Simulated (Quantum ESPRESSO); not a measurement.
# Bands by layer and vacuum level of the (100) face of bcc Na (8-atom slab)

Aim: the bands that angle-resolved photoemission would see on the (100) face of bcc Na (8-atom slab), and the vacuum level.

Program: Quantum ESPRESSO 7.5. Level of theory: DFT, PBEsol, plane waves, ultrasoft GBRV pseudopotentials, scalar-relativistic. Results are calculated unless marked as measured.

## Step 1: The starting structure

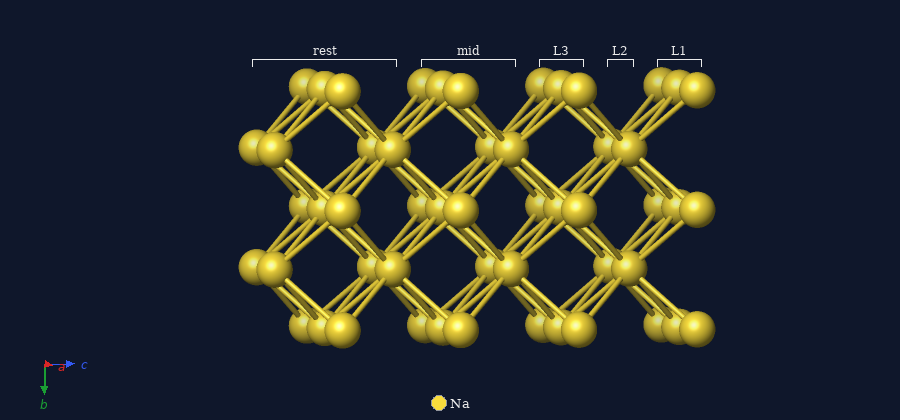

The cell as given, from the side, with the c axis across the page (sodium yellow). 2×2×1 cells are drawn. Some periodic images of atoms are drawn too.

The cell holds 8 atoms: 8 Na. Cell: a = 4.282 Å, b = 4.282 Å, c = 27.987 Å, α = 90.0°, β = 90.0°, γ = 90.0°. It derives from Na. How the cell was made: stoichiometric; both faces alike. Regions: L1, 1 atom (1 Na); L2, 1 atom (1 Na); L3, 1 atom (1 Na); mid, 2 atoms (2 Na); rest, 3 atoms (3 Na). Vacuum lies along c.

As a file:

```cif
data_structure
_symmetry_space_group_name_H-M 'P 1'
_symmetry_Int_Tables_number 1
_cell_length_a 4.2820
_cell_length_b 4.2820
_cell_length_c 27.9870
_cell_angle_alpha 90.000
_cell_angle_beta 90.000
_cell_angle_gamma 90.000
_cell_volume 513.16
loop_
_atom_site_label
_atom_site_type_symbol
_atom_site_fract_x
_atom_site_fract_y
_atom_site_fract_z
_atom_site_occupancy
Na1 Na 0.00000 0.00000 0.76775 1
Na2 Na 0.50000 0.50000 0.69125 1
Na3 Na 0.00000 0.00000 0.61475 1
Na4 Na 0.50000 0.50000 0.53825 1
Na5 Na 0.00000 0.00000 0.46175 1
Na6 Na 0.50000 0.50000 0.38525 1
Na7 Na 0.00000 0.00000 0.30875 1
Na8 Na 0.50000 0.50000 0.23225 1
```

## Step 2: Relaxing the atoms

The cut or typed positions aren't at rest, and spectra shift with geometry, so the relaxation comes first. 2 atoms are held to stand for the bulk.

relax.in reads:

```
&control
  calculation = 'relax'
  prefix = 'pes'
  outdir = './tmp'
  pseudo_dir = './pp'
  tprnfor = .true.
  nstep = 45
  forc_conv_thr = 0.00117
/
&system
  ibrav = 0
  nat = 8
  ntyp = 1
  ecutwfc = 40.0
  ecutrho = 200.0
  occupations = 'smearing'
  nbnd = 44
  smearing = 'fd'
  degauss = 0.00367
/
&electrons
  conv_thr = 4.8e-08
  mixing_beta = 0.3
  electron_maxstep = 120
  mixing_mode = 'local-TF'
/
&ions
/
ATOMIC_SPECIES
Na 22.9898 na_pbesol_v1.5.uspp.F.UPF
CELL_PARAMETERS angstrom
 4.282000000 0.000000000 0.000000000
 0.000000000 4.282000000 0.000000000
 0.000000000 0.000000000 27.987000000
ATOMIC_POSITIONS crystal
Na 1.000000000 1.000000000 0.767749312
Na 0.500000000 0.500000000 0.691249509
Na 1.000000000 1.000000000 0.614749705
Na 0.500000000 0.500000000 0.538249902 0 0 0
Na 1.000000000 1.000000000 0.461750098 0 0 0
Na 0.500000000 0.500000000 0.385250295
Na 1.000000000 1.000000000 0.308750491
Na 0.500000000 0.500000000 0.232250688
K_POINTS automatic
8 8 1 0 0 0
```

Launch:

```console
$ OMP_NUM_THREADS=1 mpirun -n 4 pw.x -nk 4 -in relax.in > relax.out
```

Output:

```text
Program PWSCF v.7.5 starts

     This program is part of the open-source Quantum ESPRESSO suite
     for quantum simulation of materials; please cite
         "P. Giannozzi et al., J. Phys.:Condens. Matter 21 395502 (2009);
         "P. Giannozzi et al., J. Phys.:Condens. Matter 29 465901 (2017);
         "P. Giannozzi et al., J. Chem. Phys. 152 154105 (2020);
          URL
     in publications or presentations arising from this work. More details at

     Parallel version (MPI & OpenMP), running on       4 processor cores
     Number of MPI processes:                 4
     Threads/MPI process:                     1

     MPI processes distributed on     1 nodes
     28270 MiB available memory on the printing compute node when the environment starts

     Current dimensions of program PWSCF are:
     Max number of different atomic species (ntypx) = 10
     Max number of k-points (npk) =  40000
     Max angular momentum in pseudopotentials (lmaxx) =  4
     Message from routine setup:
     using ibrav=0 with symmetry is DISCOURAGED, use correct ibrav instead

     K-points division:     npool     =       4
     Subspace diagonalization in iterative solution of the eigenvalue problem:
     a serial algorithm will be used

     G-vector sticks info
     --------------------
     sticks:   dense  smooth     PW     G-vecs:    dense   smooth      PW
     Sum        1041     845    241               165439   118393   18939

     Using Slab Decomposition

     bravais-lattice index     =            0
     lattice parameter (alat)  =       8.0918  a.u.
     unit-cell volume          =    3462.9504 (a.u.)^3
     number of atoms/cell      =            8
     number of atomic types    =            1
     number of electrons       =        72.00
     number of Kohn-Sham states=           44
     kinetic-energy cutoff     =      40.0000  Ry
     charge density cutoff     =     200.0000  Ry
     scf convergence threshold =      4.8E-08
     mixing beta               =       0.3000
     number of iterations used =            8  local-TF  mixing
     energy convergence thresh.=      1.0E-04
     force convergence thresh. =      1.2E-03
     Exchange-correlation= SLA  PW   PSX  PSC
                           (   1   4  10   8   0   0   0)
     nstep                     =           45

     celldm(1)=   8.091807  celldm(2)=   0.000000  celldm(3)=   0.000000
     celldm(4)=   0.000000  celldm(5)=   0.000000  celldm(6)=   0.000000

     crystal axes: (cart. coord. in units of alat)
               a(1) = (   1.000000   0.000000   0.000000 )
               a(2) = (   0.000000   1.000000   0.000000 )
               a(3) = (   0.000000   0.000000   6.535965 )

     reciprocal axes: (cart. coord. in units 2 pi/alat)
               b(1) = (  1.000000  0.000000  0.000000 )
               b(2) = (  0.000000  1.000000  0.000000 )
               b(3) = (  0.000000  0.000000  0.153000 )

     PseudoPot. # 1 for Na read from file:
     ./pp/na_pbesol_v1.5.uspp.F.UPF
     Pseudo is Ultrasoft, Zval =  9.0
     Generated by new atomic code, or converted to UPF format
     Using radial grid of  819 points,  5 beta functions with:
                l(1) =   0
                l(2) =   0
                l(3) =   1
                l(4) =   1
                l(5) =   2
     Q(r) pseudized with  8 coefficients,  rinner =    1.250   1.250   1.250
                                                       1.250   1.250

     atomic species   valence    mass     pseudopotential
     Na                9.00    22.98980     Na( 1.00)

     16 Sym. Ops., with inversion, found ( 8 have fractional translation)

   Cartesian axes

     site n.     atom                  positions (alat units)
         1        Na     tau(   1) = (   1.0000000   1.0000000   5.0179823  )
         2        Na     tau(   2) = (   0.5000000   0.5000000   4.5179823  )
         3        Na     tau(   3) = (   1.0000000   1.0000000   4.0179822  )
         4        Na     tau(   4) = (   0.5000000   0.5000000   3.5179823  )
         5        Na     tau(   5) = (   1.0000000   1.0000000   3.0179822  )
         6        Na     tau(   6) = (   0.5000000   0.5000000   2.5179823  )
         7        Na     tau(   7) = (   1.0000000   1.0000000   2.0179822  )
         8        Na     tau(   8) = (   0.5000000   0.5000000   1.5179823  )

     number of k points=    15  Fermi-Dirac smearing, width (Ry)=  0.0037
                       cart. coord. in units 2pi/alat
        k(    1) = (   0.0000000   0.0000000   0.0000000), wk =   0.0312500
        k(    2) = (   0.0000000   0.1250000   0.0000000), wk =   0.1250000
        k(    3) = (   0.0000000   0.2500000   0.0000000), wk =   0.1250000
        k(    4) = (   0.0000000   0.3750000   0.0000000), wk =   0.1250000
        k(    5) = (   0.0000000  -0.5000000   0.0000000), wk =   0.0625000
        k(    6) = (   0.1250000   0.1250000   0.0000000), wk =   0.1250000
        k(    7) = (   0.1250000   0.2500000   0.0000000), wk =   0.2500000
        k(    8) = (   0.1250000   0.3750000   0.0000000), wk =   0.2500000
        k(    9) = (   0.1250000  -0.5000000   0.0000000), wk =   0.1250000
        k(   10) = (   0.2500000   0.2500000   0.0000000), wk =   0.1250000
        k(   11) = (   0.2500000   0.3750000   0.0000000), wk =   0.2500000
        k(   12) = (   0.2500000  -0.5000000   0.0000000), wk =   0.1250000
        k(   13) = (   0.3750000   0.3750000   0.0000000), wk =   0.1250000
        k(   14) = (   0.3750000  -0.5000000   0.0000000), wk =   0.1250000
        k(   15) = (  -0.5000000  -0.5000000   0.0000000), wk =   0.0312500

     Dense  grid:   165439 G-vectors     FFT dimensions: (  40,  40, 240)

     Smooth grid:   118393 G-vectors     FFT dimensions: (  36,  36, 216)

     Estimated max dynamical RAM per process >     250.81 MB

     Estimated total dynamical RAM >     882.06 MB

     Initial potential from superposition of free atoms

     starting charge      71.9486, renormalised to      72.0000

     negative rho (up, down):  4.700E-04 0.000E+00
     Starting wfcs are   40 randomized atomic wfcs +    4 random wfcs

     total cpu time spent up to now is        1.6 secs

     per-process dynamical memory:   144.1 Mb

     Self-consistent Calculation

     iteration #  1     ecut=    40.00 Ry     beta= 0.30
     Davidson diagonalization with overlap
     ethr =  1.00E-02,  avg # of iterations =  5.4

     Threshold (ethr) on eigenvalues was too large:
     Diagonalizing with lowered threshold

     Davidson diagonalization with overlap
     ethr =  3.26E-04,  avg # of iterations =  4.0

[...]
Threshold (ethr) on eigenvalues was too large:
     Diagonalizing with lowered threshold

[...]
negative rho (up, down):  1.697E-06 0.000E+00

[...]
negative rho (up, down):  7.648E-07 0.000E+00

[...]
negative rho (up, down):  3.941E-08 0.000E+00

[...]
total energy              =    -761.27347698 Ry
[...]
total energy              =    -761.27347687 Ry
     estimated scf accuracy    <          4.0E-09 Ry

     iteration #  7     ecut=    40.00 Ry     beta= 0.30
[...]
End of self-consistent calculation

[...]
k = 0.0000-0.5000 0.0000 ( 14740 PWs)   bands (ev):

[...]
k = 0.1250 0.3750 0.0000 ( 14754 PWs)   bands (ev):

[...]
k = 0.1250-0.5000 0.0000 ( 14778 PWs)   bands (ev):

[...]
k = 0.2500 0.2500 0.0000 ( 14756 PWs)   bands (ev):

[...]
k = 0.2500 0.3750 0.0000 ( 14814 PWs)   bands (ev):

[...]
k = 0.2500-0.5000 0.0000 ( 14838 PWs)   bands (ev):

[...]
1.6302   1.6302   2.4924   2.4924

          k = 0.3750 0.3750 0.0000 ( 14840 PWs)   bands (ev):

[...]
1.6372   1.6523   1.9563   2.2903

          k = 0.3750-0.5000 0.0000 ( 14828 PWs)   bands (ev):

[...]
2.0050   2.0050   2.2018   2.2019

          k =-0.5000-0.5000 0.0000 ( 14888 PWs)   bands (ev):

[...]
1.3994   1.3994   1.8769   1.8769

     the Fermi energy is    -0.1325 ev

!    total energy              =    -761.27347685 Ry
     estimated scf accuracy    <          2.0E-10 Ry
     smearing contrib. (-TS)   =      -0.00209768 Ry
     internal energy E=F+TS    =    -761.27137917 Ry

     The total energy is F=E-TS. E is the sum of the following terms:
     one-electron contribution =   -2077.51776894 Ry
     hartree contribution      =    1036.26555551 Ry
     xc contribution           =    -112.36053970 Ry
     ewald contribution        =     392.34137396 Ry

     convergence has been achieved in   7 iterations

     Forces acting on atoms (cartesian axes, Ry/au):

     atom    1 type  1   force =     0.00000000    0.00000000   -0.00133561
     atom    2 type  1   force =     0.00000000    0.00000000   -0.00031469
     atom    3 type  1   force =     0.00000000    0.00000000    0.00033928
     atom    4 type  1   force =     0.00000000    0.00000000    0.00022934
     atom    5 type  1   force =     0.00000000    0.00000000   -0.00022934
     atom    6 type  1   force =     0.00000000    0.00000000   -0.00033928
     atom    7 type  1   force =     0.00000000    0.00000000    0.00031469
     atom    8 type  1   force =     0.00000000    0.00000000    0.00133561

     Total force =     0.001999     Total SCF correction =     0.000024
     Energy error            =      8.1E-05 Ry
     Gradient error          =      1.3E-03 Ry/Bohr

     number of scf cycles    =   9
     number of bfgs steps    =   8

     energy             old  =    -761.2733962326 Ry
     energy             new  =    -761.2734768536 Ry

     CASE: energy            _new < energy            _old

     new trust radius        =       0.0379247577 bohr
     new conv_thr            =       0.0000000005 Ry

ATOMIC_POSITIONS (crystal)
Na               1.0000000000        1.0000000000        0.7656438564
Na               0.5000000000        0.5000000000        0.6912318937
Na               1.0000000000        1.0000000000        0.6155948152
Na               0.5000000000        0.5000000000        0.5382499020    0   0   0
Na               1.0000000000        1.0000000000        0.4617500980    0   0   0
Na               0.5000000000        0.5000000000        0.3844051848
Na               1.0000000000        1.0000000000        0.3087681063
Na               0.5000000000        0.5000000000        0.2343561436

     XML data file
     NEW-OLD atomic charge density approx. for the potential

     negative rho (up, down):  2.366E-05 0.000E+00

     total cpu time spent up to now is      316.2 secs

     per-process dynamical memory:   159.1 Mb

     Self-consistent Calculation

     iteration #  1     ecut=    40.00 Ry     beta= 0.30
     Davidson diagonalization with overlap
     ethr =  1.00E-06,  avg # of iterations =  5.0

     Threshold (ethr) on eigenvalues was too large:
     Diagonalizing with lowered threshold

     Davidson diagonalization with overlap
     ethr =  1.17E-08,  avg # of iterations =  4.1

     negative rho (up, down):  8.239E-06 0.000E+00

     total cpu time spent up to now is      326.9 secs

     total energy              =    -761.27356376 Ry
     estimated scf accuracy    <       0.00001147 Ry

     iteration #  2     ecut=    40.00 Ry     beta= 0.30
     Davidson diagonalization with overlap
     ethr =  1.59E-08,  avg # of iterations =  1.7

     negative rho (up, down):  5.873E-06 0.000E+00

     total cpu time spent up to now is      331.0 secs

     total energy              =    -761.27356730 Ry
     estimated scf accuracy    <       0.00000766 Ry

     iteration #  3     ecut=    40.00 Ry     beta= 0.30
     Davidson diagonalization with overlap
     ethr =  1.06E-08,  avg # of iterations =  2.7

     negative rho (up, down):  5.837E-07 0.000E+00

     total cpu time spent up to now is      335.3 secs

     total energy              =    -761.27357201 Ry
     estimated scf accuracy    <       0.00000034 Ry

     iteration #  4     ecut=    40.00 Ry     beta= 0.30
     Davidson diagonalization with overlap
     ethr =  4.71E-10,  avg # of iterations =  3.3

     negative rho (up, down):  2.760E-08 0.000E+00

     total cpu time spent up to now is      339.6 secs

     total energy              =    -761.27357289 Ry
     estimated scf accuracy    <       0.00000017 Ry

     iteration #  5     ecut=    40.00 Ry     beta= 0.30
     Davidson diagonalization with overlap
     ethr =  2.42E-10,  avg # of iterations =  3.3

     total cpu time spent up to now is      343.9 secs

     total energy              =    -761.27357303 Ry
     estimated scf accuracy    <       0.00000002 Ry

     iteration #  6     ecut=    40.00 Ry     beta= 0.30
     Davidson diagonalization with overlap
     ethr =  2.73E-11,  avg # of iterations =  3.9

     total cpu time spent up to now is      348.6 secs

     total energy              =    -761.27357288 Ry
     estimated scf accuracy    <          8.4E-09 Ry

     iteration #  7     ecut=    40.00 Ry     beta= 0.30
     Davidson diagonalization with overlap
     ethr =  1.17E-11,  avg # of iterations =  3.5

     total cpu time spent up to now is      352.2 secs

     End of self-consistent calculation

          k = 0.0000 0.0000 0.0000 ( 14823 PWs)   bands (ev):

[...]
2.2152   3.3482   3.3997   4.6074

          k = 0.0000 0.1250 0.0000 ( 14773 PWs)   bands (ev):

[...]
2.3321   2.8572   3.1688   3.5149

          k = 0.0000 0.2500 0.0000 ( 14786 PWs)   bands (ev):

[...]
1.6763   2.0620   2.3673   2.7457

          k = 0.0000 0.3750 0.0000 ( 14772 PWs)   bands (ev):

   -53.3142 -53.3142 -52.9897 -52.9891 -52.9807 -52.9807 -52.9350 -52.9350
   -25.4044 -25.4044 -25.3922 -25.3922 -25.3884 -25.3884 -25.0851 -25.0842
   -25.0746 -25.0740 -25.0738 -25.0706 -25.0646 -25.0644 -25.0624 -25.0623
   -25.0614 -25.0605 -25.0202 -25.0202 -25.0194 -25.0194 -25.0175 -25.0175
    -2.0566  -1.7538  -1.2495  -0.5647  -0.0256   0.2191   0.2905   0.7279
     1.1660   1.4431   2.0204   2.2729

          k = 0.0000-0.5000 0.0000 ( 14740 PWs)   bands (ev):

   -53.3142 -53.3142 -52.9894 -52.9894 -52.9807 -52.9807 -52.9350 -52.9350
   -25.4044 -25.4044 -25.3928 -25.3928 -25.3884 -25.3884 -25.0854 -25.0854
   -25.0743 -25.0743 -25.0722 -25.0722 -25.0645 -25.0645 -25.0626 -25.0626
   -25.0609 -25.0609 -25.0
```

Run time: 5.9 min. Hardware: 4 MPI ranks of Arm Neoverse V2, shared host.

The steps of the relaxation:

```tsv
step	energy less that of the first step (eV)	largest force (eV/Å)
1	0.0000	0.0519
2	-0.0001	0.0484
3	-0.0003	0.0487
4	-0.0005	0.0478
5	-0.0007	0.0470
6	-0.0012	0.0454
7	-0.0018	0.0431
8	-0.0026	0.0397
9	-0.0037	0.0343
10	-0.0050	0.0263
```

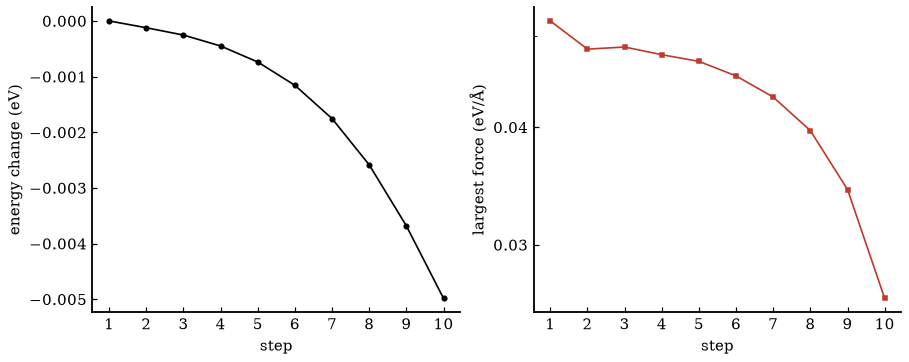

Energy and largest force along the relaxation.

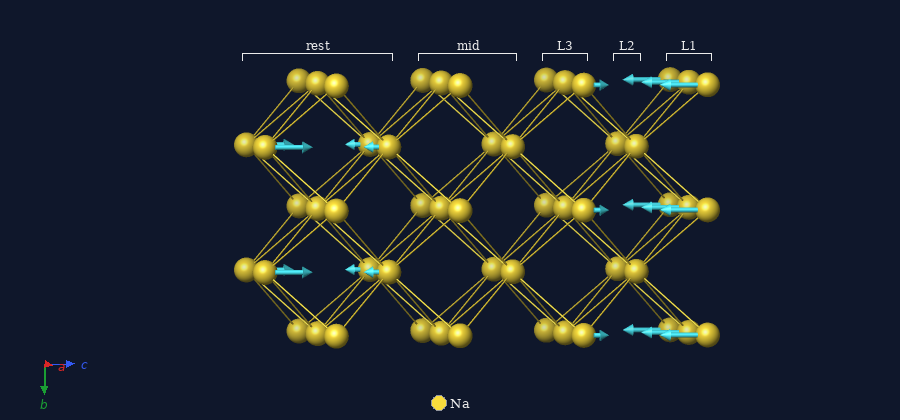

Displacements in the relaxation, exaggerated; the longest in the cell stands for 0.06 Å. 2×2×1 cells are drawn. Some periodic images of atoms are drawn too.

The atoms that moved most (Å):

```tsv
atom	dx	dy	dz	length
Na1	0.000	0.000	-0.059	0.059
Na8	0.000	0.000	0.059	0.059
Na6	0.000	0.000	-0.024	0.024
Na3	0.000	0.000	0.024	0.024
```

Numbers from this step:

```
free energy  : -10357.6546 eV
Fermi energy : -0.1342 eV
```

The relaxation ends 0.6 meV an atom lower, with a reported largest force of 0.026 eV/Å.

[end of part 1 of 9]

[Logs are printed without paths, hosts, clocks, repeated set-up lines and the standing remarks that a program may print on its own settings, such as how far it seeks lower states.]

[Hosts, paths, dates, database ids (printed as entryN), source tags and the programs' standing remarks are cut or masked in the printed files.]

[Maps of the electrostatic potential energy from the unnamed code leave out the sawtooth potential of an applied field or a dipole correction, so their vacuum need not be flat; work functions include it.]
